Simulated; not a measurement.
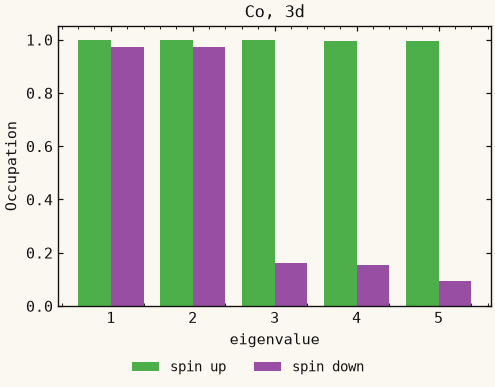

Eigenvalues of the local occupation matrix of the d shell (Löwdin-orthogonalised atomic projectors).

The input:

```
crystal:
  lattice:
    - [-1.5080004431, 1.5080004431, 2.1072503604]
    - [1.5080004431, -1.5080004431, 2.1072503604]
    - [1.5080004431, 1.5080004431, -2.1072503604]
  atoms:
    - { symbol: Co, position: [0.0, 0.0, 0.0], spin: 0.5 }
    - { symbol: O, position: [0.5, 0.5, 0.0] }
basis:
  ecutwfc: 420
  ecutrho_ratio: 4
kpoints:
  mp_grid: { grid: [6, 6, 6] }
hamiltonian:
  xc: pbe
  hubbard: { sites: [{ species: Co, l: d, u_eff: 1.3 }] }
scf:
  occupations: { method: gaussian, width: 0.05 }
output:
  forces: true
  stress: true
  eigenvalues: true
  populations: true
  hubbard: { sites: [{ species: Co, l: d }] }
magnetization:
  spin_polarized: true
```

Launched with:
```bash
dft run input.yaml --threads 4 --pin off --max-ram 9216MiB --backend cpu --events-out ev --progress --plain --runs-dir out
```

Q: What configuration do these occupations show?

A: Counting eigenvalues over 0.6 as filled, Co has 7 filled d states (d⁷), 5 up and 2 down, high spin; the eigenvalues sum to 7.3. The small eigenvalues come from mixing with neighbours' orbitals.

The k mesh is coarse for this system. The cell is at 7 GPa in this functional. Open shells can settle in several states, and this one need not be the lowest.

Cost: the PBE+U single point behind this (2 atoms in its input) needed 11 s on 4 threads of Arm Neoverse V1, with a peak memory of 0.5 GiB. The host was shared, so the time is rough. The program was a development build.
